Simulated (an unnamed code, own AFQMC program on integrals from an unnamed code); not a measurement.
# SiGeH7 (doublet): AFQMC on the coupled-cluster ladder at distance Si1–H5 along a hydrogen transfer = 1.950 Å, cc-pVDZ

How near does AFQMC come to the top of the ladder for SiGeH7 (doublet)?

Computed with the unnamed code, Gaussian basis, and an in-house AFQMC program on its integrals; all values are calculated. Level: cc-pVDZ, frozen cores.

The runs, in order: PBE (unrestricted); CCSD(T) on UHF; r2SCAN (unrestricted); PBE0 (unrestricted); B3LYP (unrestricted); CCSDT(Q) on UHF; CCSD(T) on UHF; wB97M-V (unrestricted); B2PLYP (unrestricted); CCSD(T) on UHF; PBE (unrestricted); r2SCAN (unrestricted); PBE0 (unrestricted); B3LYP (unrestricted); wB97M-V (unrestricted); B2PLYP (unrestricted); Phaseless AFQMC, CISD trial on UHF.

36 further runs of the same task are left out: 4 that didn't finish, 32 set aside as unsound or not needed.

**1. What is computed**

The geometry derives from fragments relaxed apart (PBE0/def2-TZVP) and kept rigid, so it is no stationary point. A hydrogen atom is moved between rigid fragments. No spin-orbit coupling is included. The filled d shell of Ge may be among the frozen orbitals whatever the setting's name suggests; the logs give the count.

9 atoms, charge 0, spin multiplicity 2.

Atoms are counted from 1 here; the program's logs count them from 0.

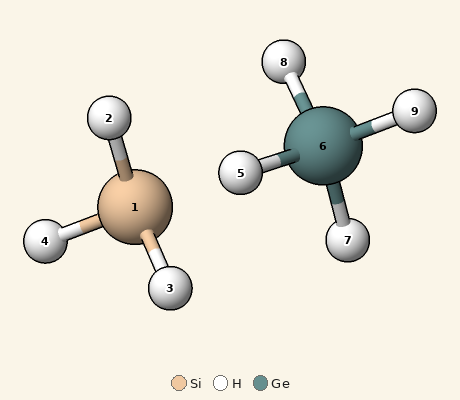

The geometry (silicon light orange, hydrogen white, germanium teal); atoms are numbered from 1 in the order of the file.

**2. PBE (unrestricted)**

in.yaml reads:

```yaml
crystal:
  periodic: [false, false, false]
  atoms:
    - {symbol: Si, position_ang: [-2.460509, 0.000000, 0.000000]}
    - {symbol: H, position_ang: [-2.955381, 1.399708, 0.000001]}
    - {symbol: H, position_ang: [-2.955381, -0.699854, 1.212183]}
    - {symbol: H, position_ang: [-2.955381, -0.699854, -1.212182]}
    - {symbol: H, position_ang: [-0.510509, 0.000000, 0.000000]}
    - {symbol: Ge, position_ang: [1.019491, 0.000000, 0.000000]}
    - {symbol: H, position_ang: [1.488159, -1.465915, 0.000000]}
    - {symbol: H, position_ang: [1.488159, 0.732958, -1.269520]}
    - {symbol: H, position_ang: [1.488159, 0.732958, 1.269519]}
basis:
  gaussian: {orbitals: cc-pVDZ}
magnetization: {spin_polarized: true, initial_magnetization: 1}
hamiltonian: {xc: {name: PBE}}
output: {orbitals: {seedname: orbitals}}
```

On the command line:

```bash
$ dft run in.yaml --threads 1 --pin off --events-out ev --progress --plain --max-ram 8192MiB --backend cpu
```

Log:

```text
Functional definition: PBE
  name "PBE"
  cite "Perdew, Burke & Ernzerhof, Phys. Rev. Lett. 77, 3865 (1996) doi:10.1103/PhysRevLett.77.3865"
  parent pbe
  parameter kappa = 0.804
  parameter beta = 0.06672455060314922
  exchange = pbe_x(kappa = kappa, mu = beta*pi^2/3)
  correlation = pbe_c(beta = beta)
1019 factors; their error is unknown
mean field evaluation 1: about -64492.0632 eV, gradient 1.1e1 eV
mean field evaluation 2: about -64492.9467 eV, gradient 4.5e0 eV
mean field evaluation 4: about -64493.1109 eV, gradient 2.0e-1 eV
mean field evaluation 8: about -64493.1001 eV, gradient 1.0e-2 eV
mean field evaluation 16: about -64493.1001 eV, gradient 1.9e-5 eV
mean field -64493.10013028 eV, -2370.0777147946 hartree, gradient 1.9e-5 eV, S^2 0.752442; 0 other end points of the search recorded, 0 dependent functions left out
reference -64493.10017368 eV, -2370.0777163895 hartree; 27, 26 occupied and 53, 54 virtual orbitals, 1019 factors
Total energy: -64493.10017368 eV, -2370.0777163895 hartree
```

Wall time 2.4 s (1 thread of AMD EPYC 7R13 (Zen 3), shared host); peak memory 1.7 GiB.

From the report: ⟨S²⟩ of the determinant 0.752 (pure doublet: 0.75).

**3. CCSD(T) on UHF**

Edit in.yaml of step 2 so:

```diff
@@ -15,3 +15,2 @@
 magnetization: {spin_polarized: true, initial_magnetization: 1}
-hamiltonian: {xc: {name: PBE}}
-output: {orbitals: {seedname: orbitals}}
+correlation: {method: ccsd_t, electrons: outside_noble_gas, hamiltonian_folder: ham}
```

On the command line:

```bash
$ dft run in.yaml --threads 1 --pin off --events-out ev --progress --plain --max-ram 24576MiB --backend cuda --devices 0, --max-vram 18GiB
```

Log, cut to the lines that bear on the results:

```text
Functional definition: HF
  name "HF"
  cite "Fock, Z. Phys. 61, 126 (1930) doi:10.1007/BF01340294"
  parent pbe
[...]
808 factors; integrals over basis functions are off by at most 1.2e-3 eV
[...]
mean field -64443.04453898 eV, -2368.2382057429 hartree, gradient 4.6e-6 eV, S^2 0.762669; 0 other end points of the search recorded, 0 dependent functions left out
19 core orbitals not correlated: weight in the atoms' cores, before any rotation towards them, 0.999 or more for the frozen orbitals, at most 0.000 for the correlated occupied ones
reference -64443.04453898 eV, -2368.2382057429 hartree; 8, 7 occupied and 53, 54 virtual orbitals, 808 factors
second order -5.92061676 eV of doubles, -0.00000000 eV of singles
cycle   1  -7.03587229 eV  change    -1.1e0 eV  update   7.7e-2
[...]
cycle   9  -7.44791926 eV  change    1.5e-5 eV  update   9.1e-6
perturbative correction -0.15356225 eV, -0.0056433086 hartree
Total energy: -64450.64602048 eV, -2368.5175550359 hartree
```

It took 4.8 s on 1 × NVIDIA H100 80GB HBM3 with 1 thread of AMD EPYC 7R13 (Zen 3), shared host; peak host memory 1.7 GiB.

From the report: ⟨S²⟩ of the determinant 0.763 (pure doublet: 0.75); correlation -7.6015 eV; T1 0.012; largest double amplitude 0.02.

This run also writes the integrals to the folder ham.

**4. r2SCAN (unrestricted)**

Edit in.yaml of step 3 so:

```diff
@@ -15,2 +15,2 @@
 magnetization: {spin_polarized: true, initial_magnetization: 1}
-correlation: {method: ccsd_t, electrons: outside_noble_gas, hamiltonian_folder: ham}
+hamiltonian: {xc: {name: r2SCAN}}
```

On the command line:

```bash
$ dft run in.yaml --threads 1 --pin off --events-out ev --progress --plain --max-ram 8192MiB --backend cpu
```

Log:

```text
Functional definition: r2SCAN
  name "r2SCAN"
  cite "Furness, Kaplan, Ning, Perdew & Sun, J. Phys. Chem. Lett. 11, 8208 (2020) doi:10.1021/acs.jpclett.0c02405"
  cite "Furness, Kaplan, Ning, Perdew & Sun, J. Phys. Chem. Lett. 11, 9248 (2020) doi:10.1021/acs.jpclett.0c03077"
  parent r2scan
  parameter k0 = 0.174
  parameter k1 = 0.065
  parameter a1 = 4.9479
  exchange = r2scan_x(k0 = k0, k1 = k1, a1 = a1)
  correlation = r2scan_c
1019 factors; their error is unknown
mean field evaluation 1: about -64504.5926 eV, gradient 8.5e0 eV
mean field evaluation 2: about -64505.1409 eV, gradient 2.8e0 eV
mean field evaluation 4: about -64505.1972 eV, gradient 2.5e-1 eV
mean field evaluation 8: about -64505.1869 eV, gradient 2.6e-2 eV
mean field evaluation 16: about -64505.1869 eV, gradient 7.3e-5 eV
mean field -64505.18694154 eV, -2370.5218969154 hartree, gradient 7.3e-5 eV, S^2 0.756643; 0 other end points of the search recorded, 0 dependent functions left out
reference -64505.18695535 eV, -2370.5218974230 hartree; 27, 26 occupied and 53, 54 virtual orbitals, 1019 factors
Total energy: -64505.18695535 eV, -2370.5218974230 hartree
```

Wall time 5.5 s (1 thread of AMD EPYC 7R13 (Zen 3), shared host); peak memory 1.7 GiB.

From the report: ⟨S²⟩ of the determinant 0.757 (pure doublet: 0.75).

**5. PBE0 (unrestricted)**

Edit in.yaml of step 4 so:

```diff
@@ -15,2 +15,3 @@
 magnetization: {spin_polarized: true, initial_magnetization: 1}
-hamiltonian: {xc: {name: r2SCAN}}
+hamiltonian: {xc: {name: PBE0}}
+output: {orbitals: {seedname: orbitals}}
```

The command is unchanged.

Log:

```text
Functional definition: PBE0
  name "PBE0"
  cite "Adamo & Barone, J. Chem. Phys. 110, 6158 (1999) doi:10.1063/1.478522"
  cite "Perdew, Burke & Ernzerhof, Phys. Rev. Lett. 77, 3865 (1996) doi:10.1103/PhysRevLett.77.3865"
  parent pbe
  parameter a = 0.25
  parameter kappa = 0.804
  parameter beta = 0.06672455060314922
  exchange = (1 - a)*pbe_x(kappa = kappa, mu = beta*pi^2/3) + a*exact_x
  correlation = pbe_c(beta = beta)
808 factors; integrals over basis functions are off by at most 1.2e-3 eV
mean field evaluation 1: about -64495.3054 eV, gradient 6.4e0 eV
mean field evaluation 2: about -64495.6007 eV, gradient 1.7e0 eV
mean field evaluation 4: about -64495.6224 eV, gradient 6.3e-1 eV
mean field evaluation 8: about -64495.6757 eV, gradient 1.5e-2 eV
mean field evaluation 16: about -64495.6757 eV, gradient 2.6e-5 eV
mean field -64495.67574258 eV, -2370.1723668007 hartree, gradient 2.6e-5 eV, S^2 0.753938; 0 other end points of the search recorded, 0 dependent functions left out
reference -64495.67577527 eV, -2370.1723680020 hartree; 27, 26 occupied and 53, 54 virtual orbitals, 808 factors
Total energy: -64495.67577527 eV, -2370.1723680020 hartree
```

It took 3.5 s on 1 thread of AMD EPYC 7R13 (Zen 3), shared host; peak memory 1.7 GiB.

From the report: ⟨S²⟩ of the determinant 0.754 (pure doublet: 0.75).

**6. B3LYP (unrestricted)**

Edit in.yaml of step 5 so:

```diff
@@ -15,3 +15,2 @@
 magnetization: {spin_polarized: true, initial_magnetization: 1}
-hamiltonian: {xc: {name: PBE0}}
-output: {orbitals: {seedname: orbitals}}
+hamiltonian: {xc: {name: B3LYP}}
```

Same command.

Log, cut to the lines that bear on the results:

```text
Functional definition: B3LYP
  name "B3LYP"
  cite "Stephens, Devlin, Chabalowski & Frisch, J. Phys. Chem. 98, 11623 (1994) doi:10.1021/j100096a001"
  cite "Becke, Phys. Rev. A 38, 3098 (1988) doi:10.1103/PhysRevA.38.3098"
  cite "Lee, Yang & Parr, Phys. Rev. B 37, 785 (1988) doi:10.1103/PhysRevB.37.785"
  cite "Vosko, Wilk & Nusair, Can. J. Phys. 58, 1200 (1980) doi:10.1139/p80-159"
[...]
808 factors; integrals over basis functions are off by at most 1.2e-3 eV
[...]
mean field -64508.42903027 eV, -2370.6410414789 hartree, gradient 2.5e-5 eV, S^2 0.752674; 0 other end points of the search recorded, 0 dependent functions left out
reference -64508.42932502 eV, -2370.6410523108 hartree; 27, 26 occupied and 53, 54 virtual orbitals, 808 factors
Total energy: -64508.42932502 eV, -2370.6410523108 hartree
```

Run time: 3.4 s. Hardware: 1 thread of AMD EPYC 7R13 (Zen 3), shared host; peak memory 1.7 GiB.

From the report: ⟨S²⟩ of the determinant 0.753 (pure doublet: 0.75).

**7. CCSDT(Q) on UHF**

Edit in.yaml of step 6 so:

```diff
@@ -15,2 +15,2 @@
 magnetization: {spin_polarized: true, initial_magnetization: 1}
-hamiltonian: {xc: {name: B3LYP}}
+correlation: {method: ccsdt_q, electrons: outside_noble_gas}
```

On the command line:

```bash
$ dft run in.yaml --threads 1 --pin off --events-out ev --progress --plain --max-ram 24576MiB --backend cuda --devices 0, --max-vram 18GiB
```

Log, cut to the lines that bear on the results:

```text
Functional definition: HF
  name "HF"
  cite "Fock, Z. Phys. 61, 126 (1930) doi:10.1007/BF01340294"
  parent pbe
[...]
1574 factors; integrals over basis functions are off by at most 2.6e-7 eV
[...]
mean field -64443.04469781 eV, -2368.2382115799 hartree, gradient 1.9e-6 eV, S^2 0.762669; 0 other end points of the search recorded, 0 dependent functions left out
19 core orbitals not correlated: weight in the atoms' cores, before any rotation towards them, 0.999 or more for the frozen orbitals, at most 0.000 for the correlated occupied ones
reference -64443.04469781 eV, -2368.2382115799 hartree; 8, 7 occupied and 53, 54 virtual orbitals, 1574 factors
second order -5.92068122 eV of doubles, -0.00000000 eV of singles
cycle   1  -7.03586493 eV  change    -1.1e0 eV  update   8.4e-2
[...]
cycle  14  -7.63670340 eV  change   -1.1e-6 eV  update   5.5e-7
perturbative correction -0.00452464 eV, -0.0001662776 hartree
Total energy: -64450.68592585 eV, -2368.5190215312 hartree
```

Run time: 13 s. Hardware: 1 × NVIDIA H100 80GB HBM3 with 1 thread of AMD EPYC 7R13 (Zen 3), shared host; peak host memory 1.7 GiB.

From the report: ⟨S²⟩ of the determinant 0.763 (pure doublet: 0.75); correlation -7.6412 eV; T1 0.013; largest double amplitude 0.03.

**8. CCSD(T) on UHF**

Edit in.yaml of step 7 so:

```diff
@@ -13,4 +13,4 @@
 basis:
-  gaussian: {orbitals: cc-pVDZ}
+  gaussian: {orbitals: def2-TZVPP}
 magnetization: {spin_polarized: true, initial_magnetization: 1}
-correlation: {method: ccsdt_q, electrons: outside_noble_gas}
+correlation: {method: ccsd_t, electrons: outside_noble_gas}
```

Same command.

Log, cut to the lines that bear on the results:

```text
Functional definition: HF
  name "HF"
  cite "Fock, Z. Phys. 61, 126 (1930) doi:10.1007/BF01340294"
  parent pbe
[...]
1084 factors; integrals over basis functions are off by at most 1.1e-3 eV
[...]
mean field -64444.34340359 eV, -2368.2859381371 hartree, gradient 5.3e-6 eV, S^2 0.763676; 0 other end points of the search recorded, 0 dependent functions left out
19 core orbitals not correlated: weight in the atoms' cores, before any rotation towards them, 0.999 or more for the frozen orbitals, at most 0.000 for the correlated occupied ones
reference -64444.34340359 eV, -2368.2859381371 hartree; 8, 7 occupied and 161, 162 virtual orbitals, 1084 factors
second order -7.33214197 eV of doubles, -0.00000000 eV of singles
cycle   1  -8.38929241 eV  change    -1.1e0 eV  update   7.8e-2
[...]
cycle   9  -8.80457362 eV  change    1.0e-5 eV  update   1.5e-5
perturbative correction -0.24117283 eV, -0.0088629381 hartree
Total energy: -64453.38915005 eV, -2368.6183631880 hartree
```

Run time: 4.4 s. Hardware: 1 × NVIDIA H100 80GB HBM3 with 1 thread of AMD EPYC 7R13 (Zen 3), shared host; peak host memory 1.7 GiB.

From the report: ⟨S²⟩ of the determinant 0.764 (pure doublet: 0.75); correlation -9.0457 eV; T1 0.014; largest double amplitude 0.02.

**9. wB97M-V (unrestricted)**

Edit in.yaml of step 8 so:

```diff
@@ -13,4 +13,5 @@
 basis:
-  gaussian: {orbitals: def2-TZVPP}
+  gaussian: {orbitals: cc-pVDZ}
 magnetization: {spin_polarized: true, initial_magnetization: 1}
-correlation: {method: ccsd_t, electrons: outside_noble_gas}
+hamiltonian: {xc: {name: wB97M-V}}
+output: {orbitals: {seedname: orbitals}}
```

On the command line:

```bash
$ dft run in.yaml --threads 1 --pin off --events-out ev --progress --plain --max-ram 8192MiB --backend cpu
```

Log, cut to the lines that bear on the results:

```text
Functional definition: wB97M-V
  name "wB97M-V"
  cite "Mardirossian & Head-Gordon, J. Chem. Phys. 144, 214110 (2016) doi:10.1063/1.4952647"
  cite "Becke, J. Chem. Phys. 107, 8554 (1997) doi:10.1063/1.475007"
  cite "Vydrov & Van Voorhis, J. Chem. Phys. 133, 244103 (2010) doi:10.1063/1.3521275"
  # Of w^i u^j: cxij and so on, Table III.
[...]
  gx(w, u) = 1 - cx + cx01*u + cx10*w
  gss(w, u) = css00 + css04*u^4 + css10*w + css20*w^2 + css43*w^4*u^3
  gos(w, u) = cos00 + cos10*w + (cos20 + cos21*u)*w^2 + (cos60 + cos61*u)*w^6
[...]
      + integral(e_c_pw_mod_opposite_spin*gos(b97_w_opposite, b97_u_opposite)) + vv10(b, c)
808 factors; integrals over basis functions are off by at most 1.2e-3 eV
283 factors; integrals over basis functions are off by at most 9.4e-6 eV
[...]
mean field -64501.51233320 eV, -2370.3868575497 hartree, gradient 6.7e-5 eV, S^2 0.752341; 0 other end points of the search recorded, 0 dependent functions left out
reference -64501.51238143 eV, -2370.3868593221 hartree; 27, 26 occupied and 53, 54 virtual orbitals, 808 factors
Total energy: -64501.51238143 eV, -2370.3868593221 hartree
```

Run time: 13 s. Hardware: 1 thread of AMD EPYC 7R13 (Zen 3), shared host; peak memory 1.7 GiB.

From the report: ⟨S²⟩ of the determinant 0.752 (pure doublet: 0.75).

**10. B2PLYP (unrestricted)**

Edit in.yaml of step 9 so:

```diff
@@ -15,3 +15,3 @@
 magnetization: {spin_polarized: true, initial_magnetization: 1}
-hamiltonian: {xc: {name: wB97M-V}}
-output: {orbitals: {seedname: orbitals}}
+hamiltonian: {xc: {name: B2PLYP}}
+correlation: {electrons: outside_noble_gas}
```

The command is unchanged.

Log, cut to the lines that bear on the results:

```text
Functional definition: B2PLYP
  name "B2PLYP"
  cite "Grimme, J. Chem. Phys. 124, 034108 (2006) doi:10.1063/1.2148954"
  cite "Becke, Phys. Rev. A 38, 3098 (1988) doi:10.1103/PhysRevA.38.3098"
  cite "Lee, Yang & Parr, Phys. Rev. B 37, 785 (1988) doi:10.1103/PhysRevB.37.785"
[...]
808 factors; integrals over basis functions are off by at most 1.2e-3 eV
[...]
mean field -64488.91439026 eV, -2369.9238916859 hartree, gradient 3.2e-6 eV, S^2 0.755847; 0 other end points of the search recorded, 0 dependent functions left out
19 core orbitals not correlated: weight in the atoms' cores, before any rotation towards them, 0.999 or more for the frozen orbitals, at most 0.001 for the correlated occupied ones
reference -64488.91457905 eV, -2369.9238986236 hartree; 8, 7 occupied and 53, 54 virtual orbitals, 808 factors
second order -7.39654924 eV of doubles, -0.00000000 eV of singles
Total energy: -64490.91164734 eV, -2369.9972895298 hartree
```

It took 3.5 s on 1 thread of AMD EPYC 7R13 (Zen 3), shared host; peak memory 1.7 GiB.

From the report: ⟨S²⟩ of the determinant 0.756 (pure doublet: 0.75).

**11. CCSD(T) on UHF**

Edit in.yaml of step 10 so:

```diff
@@ -13,5 +13,4 @@
 basis:
-  gaussian: {orbitals: cc-pVDZ}
+  gaussian: {orbitals: "def2-QZVPP.json"}
 magnetization: {spin_polarized: true, initial_magnetization: 1}
-hamiltonian: {xc: {name: B2PLYP}}
-correlation: {electrons: outside_noble_gas}
+correlation: {method: ccsd_t, electrons: outside_noble_gas}
```

On the command line:

```bash
$ dft run in.yaml --threads 1 --pin off --events-out ev --progress --plain --max-ram 24576MiB --backend cuda --devices 0, --max-vram 18GiB
```

Log, cut to the lines that bear on the results:

```text
Functional definition: HF
  name "HF"
  cite "Fock, Z. Phys. 61, 126 (1930) doi:10.1007/BF01340294"
  parent pbe
[...]
2219 factors; integrals over basis functions are off by at most 1.1e-3 eV
[...]
mean field -64445.75304267 eV, -2368.3377414178 hartree, gradient 1.6e-6 eV, S^2 0.763953; 0 other end points of the search recorded, 0 dependent functions left out
19 core orbitals not correlated: weight in the atoms' cores, before any rotation towards them, 0.999 or more for the frozen orbitals, at most 0.000 for the correlated occupied ones
reference -64445.75304267 eV, -2368.3377414178 hartree; 8, 7 occupied and 342, 343 virtual orbitals, 2219 factors
second order -7.80848968 eV of doubles, -0.00000000 eV of singles
cycle   1  -8.75461220 eV  change   -9.5e-1 eV  update   7.7e-2
[...]
cycle  10  -9.17146757 eV  change    9.6e-6 eV  update   7.5e-6
perturbative correction -0.26979701 eV, -0.0099148572 hartree
Total energy: -64455.19430725 eV, -2368.6847014915 hartree
```

Wall time 30 s (1 × NVIDIA H100 80GB HBM3 with 1 thread of AMD EPYC 7R13 (Zen 3), shared host); peak host memory 1.7 GiB.

From the report: ⟨S²⟩ of the determinant 0.764 (pure doublet: 0.75); correlation -9.4413 eV; T1 0.014; largest double amplitude 0.02.

**12. PBE (unrestricted)**

Edit in.yaml of step 11 so:

```diff
@@ -13,4 +13,5 @@
 basis:
-  gaussian: {orbitals: "def2-QZVPP.json"}
+  gaussian: {orbitals: def2-TZVP}
 magnetization: {spin_polarized: true, initial_magnetization: 1}
-correlation: {method: ccsd_t, electrons: outside_noble_gas}
+hamiltonian: {xc: {name: PBE}}
+output: {orbitals: {seedname: orbitals}}
```

Same command.

Log:

```text
Functional definition: PBE
  name "PBE"
  cite "Perdew, Burke & Ernzerhof, Phys. Rev. Lett. 77, 3865 (1996) doi:10.1103/PhysRevLett.77.3865"
  parent pbe
  parameter kappa = 0.804
  parameter beta = 0.06672455060314922
  exchange = pbe_x(kappa = kappa, mu = beta*pi^2/3)
  correlation = pbe_c(beta = beta)
918 factors; their error is unknown
mean field evaluation 1: about -64492.9068 eV, gradient 2.0e1 eV
mean field evaluation 2: about -64493.7076 eV, gradient 2.1e1 eV
mean field evaluation 4: about -64494.4741 eV, gradient 5.3e-1 eV
mean field evaluation 8: about -64494.4569 eV, gradient 4.6e-2 eV
mean field evaluation 16: about -64494.4569 eV, gradient 2.1e-5 eV
mean field -64494.45686502 eV, -2370.1275738764 hartree, gradient 2.1e-5 eV, S^2 0.752872; 0 other end points of the search recorded, 0 dependent functions left out
reference -64494.45691300 eV, -2370.1275756398 hartree; 27, 26 occupied and 100, 101 virtual orbitals, 918 factors
Total energy: -64494.45691300 eV, -2370.1275756398 hartree
```

Wall time 8 s (1 × NVIDIA H100 80GB HBM3 with 1 thread of AMD EPYC 7R13 (Zen 3), shared host); peak host memory 1.7 GiB.

From the report: ⟨S²⟩ of the determinant 0.753 (pure doublet: 0.75).

**13. r2SCAN (unrestricted)**

Edit in.yaml of step 12 so:

```diff
@@ -15,3 +15,2 @@
 magnetization: {spin_polarized: true, initial_magnetization: 1}
-hamiltonian: {xc: {name: PBE}}
-output: {orbitals: {seedname: orbitals}}
+hamiltonian: {xc: {name: r2SCAN}}
```

Launched as before.

Log:

```text
Functional definition: r2SCAN
  name "r2SCAN"
  cite "Furness, Kaplan, Ning, Perdew & Sun, J. Phys. Chem. Lett. 11, 8208 (2020) doi:10.1021/acs.jpclett.0c02405"
  cite "Furness, Kaplan, Ning, Perdew & Sun, J. Phys. Chem. Lett. 11, 9248 (2020) doi:10.1021/acs.jpclett.0c03077"
  parent r2scan
  parameter k0 = 0.174
  parameter k1 = 0.065
  parameter a1 = 4.9479
  exchange = r2scan_x(k0 = k0, k1 = k1, a1 = a1)
  correlation = r2scan_c
918 factors; their error is unknown
mean field evaluation 1: about -64505.6133 eV, gradient 1.5e1 eV
mean field evaluation 2: about -64506.2219 eV, gradient 1.4e1 eV
mean field evaluation 4: about -64506.5485 eV, gradient 5.6e-1 eV
mean field evaluation 8: about -64506.5341 eV, gradient 6.6e-2 eV
mean field evaluation 16: about -64506.5341 eV, gradient 4.0e-5 eV
mean field -64506.53414794 eV, -2370.5714058376 hartree, gradient 4.0e-5 eV, S^2 0.757460; 0 other end points of the search recorded, 0 dependent functions left out
reference -64506.53416483 eV, -2370.5714064581 hartree; 27, 26 occupied and 100, 101 virtual orbitals, 918 factors
Total energy: -64506.53416483 eV, -2370.5714064581 hartree
```

It took 8 s on 1 × NVIDIA H100 80GB HBM3 with 1 thread of AMD EPYC 7R13 (Zen 3), shared host; peak host memory 1.7 GiB.

From the report: ⟨S²⟩ of the determinant 0.757 (pure doublet: 0.75).

(Continued in part 2 of 2.)
